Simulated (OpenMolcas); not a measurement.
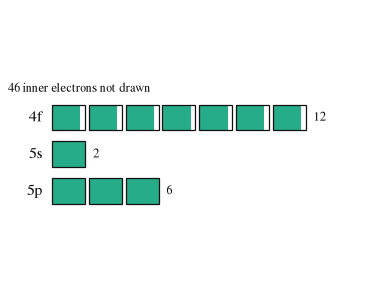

The outer shells of the leading configuration of the lowest level: a box for each of the 2l + 1 orbitals, shaded by the share of the shell that is filled, with the electron count at the right.

Multiconfigurational calculation for Er²⁺

- system: Er²⁺.
- method: state-averaged SS-CASPT2, IPEA shift 0.5, real shift 0.5 hartree, active space 12 electrons in the shell 4f, basis ANO-R3, X2C scalar Hamiltonian, spin-orbit coupling by RASSI with atomic mean-field integrals (OpenMolcas)

### Output (extracts)
```
--- CASPT2 ---
Orbital specifications:
      -----------------------

      Symmetry species                           1   2
                                                ag  au
      Frozen orbitals                           15  12
      Inactive orbitals                          0   0
      Active orbitals                            0   7
      Secondary orbitals                        47  62
      Deleted orbitals                           0   0
      Number of basis functions                 62  81
Type of calculation                        SS-CASPT2
      Fock operator                              state-specific
      IPEA shift                                 0.50
      Real shift                                 0.50
      Imaginary shift                            0.00
      The input orbitals will be transformed to quasi-canonical
Reference energy:      -13080.7471822442
      E2 (Non-variational):      -0.5984538554
      Shift correction:          -0.0305943260
      E2 (Variational):          -0.6290481814
      Total energy:          -13081.3762304256
      Residual norm:              0.0000001152
      Reference weight:           0.94234
      Contributions to the CASPT2 correlation energy
      Active & Virtual Only:         -0.5984538554
      One Inactive Excited:           0.0000000000
      Two Inactive Excited:           0.0000000000
Reference energy:      -13080.7471822442
      E2 (Non-variational):      -0.5984833206
      Shift correction:          -0.0306109016
      E2 (Variational):          -0.6290942222
      Total energy:          -13081.3762764664
      Residual norm:              0.0000001143
      Reference weight:           0.94231
      Contributions to the CASPT2 correlation energy
      Active & Virtual Only:         -0.5984833206
      One Inactive Excited:           0.0000000000
      Two Inactive Excited:           0.0000000000
::    CASPT2 Root  1     Total energy: -13081.37623043
::    CASPT2 Root  2     Total energy: -13081.37627647
::    CASPT2 Root  3     Total energy: -13081.37623104
::    CASPT2 Root  4     Total energy: -13081.37611019
::    CASPT2 Root  5     Total energy: -13081.37619066
::    CASPT2 Root  6     Total energy: -13081.37627889
::    CASPT2 Root  7     Total energy: -13081.37637455
::    CASPT2 Root  8     Total energy: -13081.37627843
::    CASPT2 Root  9     Total energy: -13081.37623880
::    CASPT2 Root 10     Total energy: -13081.37616157
::    CASPT2 Root 11     Total energy: -13081.37631320
::    CASPT2 Root 12     Total energy: -13081.34872803
::    CASPT2 Root 13     Total energy: -13081.34892535
::    CASPT2 Root 14     Total energy: -13081.34872804
::    CASPT2 Root 15     Total energy: -13081.34882943
::    CASPT2 Root 16     Total energy: -13081.34880337
::    CASPT2 Root 17     Total energy: -13081.34888697
::    CASPT2 Root 18     Total energy: -13081.34886464
::    CASPT2 Root 19     Total energy: -13081.24102058
::    CASPT2 Root 20     Total energy: -13081.24102053
::    CASPT2 Root 21     Total energy: -13081.24102050
--- CASPT2 ---
Orbital specifications:
      -----------------------

      Symmetry species                           1   2
                                                ag  au
      Frozen orbitals                           15  12
      Inactive orbitals                          0   0
      Active orbitals                            0   7
      Secondary orbitals                        47  62
      Deleted orbitals                           0   0
      Number of basis functions                 62  81
Type of calculation                        SS-CASPT2
      Fock operator                              state-specific
      IPEA shift                                 0.50
      Real shift                                 0.50
      Imaginary shift                            0.00
      The input orbitals will be transformed to quasi-canonical
Reference energy:      -13080.7092023382
      E2 (Non-variational):      -0.6003438533
      Shift correction:          -0.0305488785
      E2 (Variational):          -0.6308927318
      Total energy:          -13081.3400950700
      Residual norm:              0.0000000896
      Reference weight:           0.94242
      Contributions to the CASPT2 correlation energy
      Active & Virtual Only:         -0.6003438533
      One Inactive Excited:           0.0000000000
      Two Inactive Excited:           0.0000000000
Reference energy:      -13080.7092023382
      E2 (Non-variational):      -0.6009766942
      Shift correction:          -0.0306664390
      E2 (Variational):          -0.6316431332
      Total energy:          -13081.3408454714
      Residual norm:              0.0000000733
      Reference weight:           0.94221
      Contributions to the CASPT2 correlation energy
      Active & Virtual Only:         -0.6009766942
      One Inactive Excited:           0.0000000000
      Two Inactive Excited:           0.0000000000
::    CASPT2 Root  1     Total energy: -13081.34009507
::    CASPT2 Root  2     Total energy: -13081.34084547
::    CASPT2 Root  3     Total energy: -13081.33967204
::    CASPT2 Root  4     Total energy: -13081.34052326
::    CASPT2 Root  5     Total energy: -13081.33980918
::    CASPT2 Root  6     Total energy: -13081.33987384
::    CASPT2 Root  7     Total energy: -13081.34030054
::    CASPT2 Root  8     Total energy: -13081.33953654
::    CASPT2 Root  9     Total energy: -13081.33998619
::    CASPT2 Root 10     Total energy: -13081.27341561
::    CASPT2 Root 11     Total energy: -13081.27341689
::    CASPT2 Root 12     Total energy: -13081.27341667
::    CASPT2 Root 13     Total energy: -13081.27341799
::    CASPT2 Root 14     Total energy: -13081.27341995
::    CASPT2 Root 15     Total energy: -13081.24519324
::    CASPT2 Root 16     Total energy: -13081.24546336
::    CASPT2 Root 17     Total energy: -13081.24440459
::    CASPT2 Root 18     Total energy: -13081.24519345
::    CASPT2 Root 19     Total energy: -13081.24591075
::    CASPT2 Root 20     Total energy: -13081.24620108
::    CASPT2 Root 21     Total energy: -13081.24562255
::    CASPT2 Root 22     Total energy: -13081.24510524
::    CASPT2 Root 23     Total energy: -13081.24549469
::    CASPT2 Root 24     Total energy: -13081.24471952
::    CASPT2 Root 25     Total energy: -13081.24533788
::    CASPT2 Root 26     Total energy: -13081.24425563
::    CASPT2 Root 27     Total energy: -13081.24561078
```

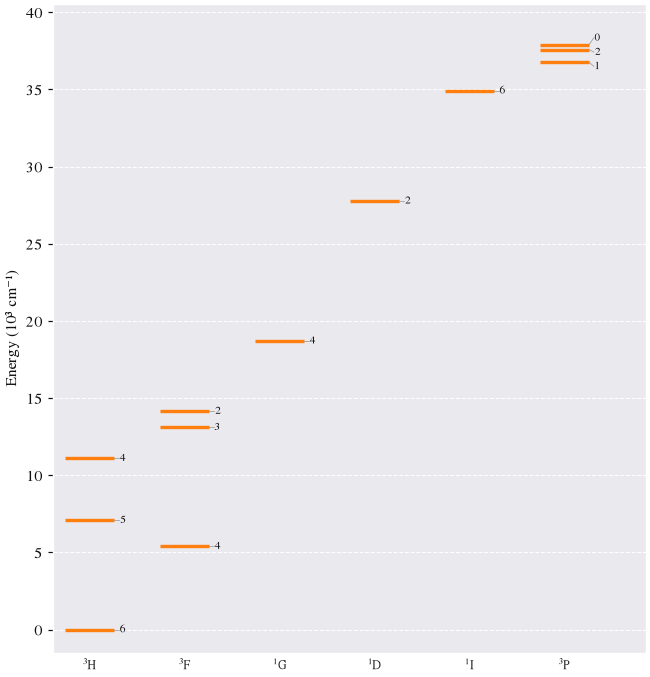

Level diagram of Er²⁺. The lowest level is 4f¹² ³H₆. The first excited level, 4f¹² ³F₄, lies at 5,400 cm⁻¹. The ground term spreads over 11,100 cm⁻¹ in the order J = 6, 5, 4, an inverted multiplet. All levels drawn have even parity, so no electric dipole line joins them. The leading LS term holds 82 % of a level on average, 99 % of the ground level. The ground level has g = 1.166. Spin-orbit coupling puts the ground level 5,940 cm⁻¹ below the lowest spin-free term.

```
Configuration  Level  E (cm⁻¹)  Landé g
         4f¹²    ³H₆         0    1.166
         4f¹²    ³F₄     5,404    1.130
         4f¹²    ³H₅     7,087    1.033
         4f¹²    ³H₄    11,100    0.952
         4f¹²    ³F₃    13,110    1.084
         4f¹²    ³F₂    14,160    0.724
         4f¹²    ¹G₄    18,710    0.968
         4f¹²    ¹D₂    27,790    1.102
         4f¹²    ¹I₆    34,910    1.001
         4f¹²    ³P₁    36,770    1.501
         4f¹²    ³P₂    37,580    1.342
         4f¹²    ³P₀    37,910        –
```

### Input
```
&GATEWAY
Coord
1

Er 0.0 0.0 0.0
Basis=ANO-R3
Group=XYZ
NoMove
AngMom=0.0 0.0 0.0
AMFI
&SEWARD
&RASSCF
FileOrb=start.orb
Symmetry=1
Spin=3
nActEl=12 0 0
Inactive=15 12
Ras2=0 7
CIRoot=21 21 1
SDav=21
CIMx=300
Iter=120 100
PrWF=0.3
OrbListing=Nothing
MaxOrb=0
Atom
>>> COPY $Project.JobIph JOB001
&RASSCF
FileOrb=start.orb
Symmetry=1
Spin=1
nActEl=12 0 0
Inactive=15 12
Ras2=0 7
CIRoot=27 27 1
SDav=28
CIMx=300
Iter=120 100
PrWF=0.3
OrbListing=Nothing
MaxOrb=0
Atom
LevShft=4.0
>>> COPY $Project.JobIph JOB002
&RASSI
NrOfJobIphs=2 21 27
1 2 3 4 5 6 7 8 9 10 11 12 13 14 15 16 17 18 19 20 21
1 2 3 4 5 6 7 8 9 10 11 12 13 14 15 16 17 18 19 20 21 22 23 24 25 26 27
IphNames
JOB001
JOB002
EJob
SpinOrbit
DIPRint=1.0
SOCoupling=1000.0
Subsets=2
MEES
Property=10
'ANGMOM' 1 'ANGMOM' 2 'ANGMOM' 3 'MLTPL  1' 1 'MLTPL  1' 2 'MLTPL  1' 3
'AMFI' 1 'AMFI' 2 'AMFI' 3 'MLTPL  2' 6
SOProperty=3
'ANGMOM' 1 'ANGMOM' 2 'ANGMOM' 3
>>> COPY JOB001 $Project.JobIph
&CASPT2
Multistate=21 1 2 3 4 5 6 7 8 9 10 11 12 13 14 15 16 17 18 19 20 21
NoMult
Frozen=15 12
IPEA=0.5
Shift=0.5
MaxIter=60
WThr=0.0 0.3 0.05
PrWF=0.5
NoMix
>>> COPY JOB002 $Project.JobIph
&CASPT2
Multistate=27 1 2 3 4 5 6 7 8 9 10 11 12 13 14 15 16 17 18 19 20 21 22
23 24 25 26 27
NoMult
Frozen=15 12
IPEA=0.5
Shift=0.5
MaxIter=60
WThr=0.0 0.3 0.05
PrWF=0.5
NoMix
```

The file start.orb holds starting orbitals from an earlier step. A driver script formed the levels outside the program, from RASSI's spin-orbit matrix and the CASPT2 energies (for multi-state variants, the effective Hamiltonian), averaged over the components of each term or state. The log and the time are those of the CASPT2 step.

Run as:
```bash
OMP_NUM_THREADS=1 MOLCAS_MEM=2252 MOLCAS_PROJECT=a pymolcas a.inp > a.log  # once for each step of the input, in one work folder
```

### Key numbers

| quantity | value |
| --- | --- |
| outcome | converged; degenerate states are split by up to 427 cm⁻¹ |
| lowest level | 4f¹² ³H₆ |
| first excited level | 4f¹² ³F₄, 5,404 cm⁻¹ (measured: 5,082) |
| energy of the lowest spin-free term | −13081.37624 hartree |
| energy of the lowest spin-orbit level | −13081.40332 hartree |
| CASPT2 correlation energy | −0.6291 hartree |
| largest spread among components of a term | 427.0 cm⁻¹ |
| lowest reference weight | 0.940 |
| hardware | 1 thread of Arm Neoverse V1, 24 GiB of memory available, shared host |
| wall time | 45 s |

### Notes

The components of ¹I, which symmetry makes degenerate, are split by 427 cm⁻¹ in CASPT2, and those of 2 more by over 50 cm⁻¹. This is an artefact; the levels of such states rest on averages and are uncertain by about as much. Limits: only configurations of the active space are included.
